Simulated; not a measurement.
SiH3: single-point calculation

System: SiH3, multiplicity 2.
Method: UHF-CCSD(T), frozen core/def2-QZVPP.

The geometry comes from this level: PBE0-D4/def2-TZVP.

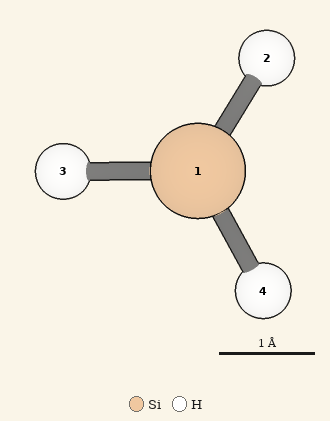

Figure 1. The structure as given in the input (ball-and-stick view, seen at a tilt; atoms are numbered from 1 in the order of the input). Bond lengths as drawn: H–Si 1.49 Å.

## The input
```yaml
crystal:
  periodic: [false, false, false]
  atoms:
    - {symbol: Si, position_ang: [-0.166950, 0.362066, 0.451577]}
    - {symbol: H, position_ang: [0.838963, 1.450895, 0.555185]}
    - {symbol: H, position_ang: [-0.198427, -0.460629, 1.688640]}
    - {symbol: H, position_ang: [-1.513448, 0.902505, 0.130626]}
basis:
  gaussian: {orbitals: "def2-QZVPP.json"}
magnetization: {spin_polarized: true, initial_magnetization: 1}
correlation: {method: ccsd_t}
scf: {omitted_lower_state_checks: [cluster_reference]}
```

Launch command:
```bash
dft run in.yaml --threads 4 --pin off --events-out ev --progress --plain --max-ram 9574MiB
```

## Log
```
Functional definition: HF
  name "HF"
  cite "Fock, Z. Phys. 61, 126 (1930) doi:10.1007/BF01340294"
  parent pbe
  exchange = exact_x
  correlation = 0
these checks for a lower state are left out or cut short: cluster_reference
924 factors; integrals over basis functions are off by at most 9.5e-4 eV
mean field evaluation 1: about -7908.1177 eV, gradient 7.4e0 eV
mean field evaluation 2: about -7908.1176 eV, gradient 7.4e0 eV
mean field evaluation 4: about -7908.8818 eV, gradient 6.9e-1 eV
mean field evaluation 8: about -7908.8928 eV, gradient 2.7e-3 eV
mean field -7908.89278196 eV, -290.6464488969 hartree, gradient 1.3e-6 eV, S^2 0.755177; 0 other end points of the search recorded, 0 dependent functions left out
5 core orbitals not correlated: weight in the atoms' cores, before any rotation towards them, 1.000 or more for the frozen orbitals, at most 0.000 for the correlated occupied ones
reference -7908.89278196 eV, -290.6464488969 hartree; 4, 3 occupied and 151, 152 virtual orbitals, 924 factors
second order -3.39372762 eV of doubles, -0.00000000 eV of singles
cycle   1  -3.85156513 eV  change   -4.6e-1 eV  update   5.4e-2
cycle   2  -4.05308625 eV  change   -2.0e-1 eV  update   2.1e-2
cycle   3  -4.05928809 eV  change   -6.2e-3 eV  update   6.2e-3
cycle   4  -4.05884614 eV  change    4.4e-4 eV  update   2.3e-3
cycle   5  -4.05859049 eV  change    2.6e-4 eV  update   8.7e-4
cycle   6  -4.05852774 eV  change    6.3e-5 eV  update   2.9e-4
cycle   7  -4.05864992 eV  change   -1.2e-4 eV  update   1.1e-4
cycle   8  -4.05867238 eV  change   -2.2e-5 eV  update   2.9e-5
cycle   9  -4.05866044 eV  change    1.2e-5 eV  update   9.1e-6
cycle  10  -4.05866271 eV  change   -2.3e-6 eV  update   3.2e-6
```

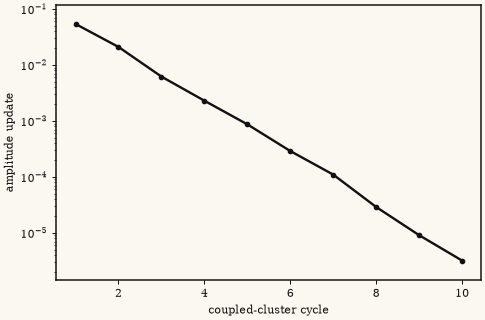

Figure 2. Convergence of the coupled-cluster equations: amplitude update against the coupled-cluster cycle. The residual falls at every step.

```
perturbative correction -0.10809702 eV, -0.0039724924 hartree
Total energy: -7913.05954169 eV, -290.7995744926 hartree
Checks for a lower state left out: cluster_reference
```

## Results in brief

```tsv
quantity	value
outcome	converged
total energy	−7913.0595 eV
mean-field energy	−7908.8928 eV
CCSD correlation	−4.0587 eV
(T) correction	−0.1081 eV
T1 diagnostic	0.016
⟨S²⟩	0.755
SCF solution under orbital rotations	stable
hardware	4 threads of AMD EPYC, 31 GiB of memory available, shared host
wall time	2.3 s (CPU time 8.3 s)
peak memory	1.7 GiB
```
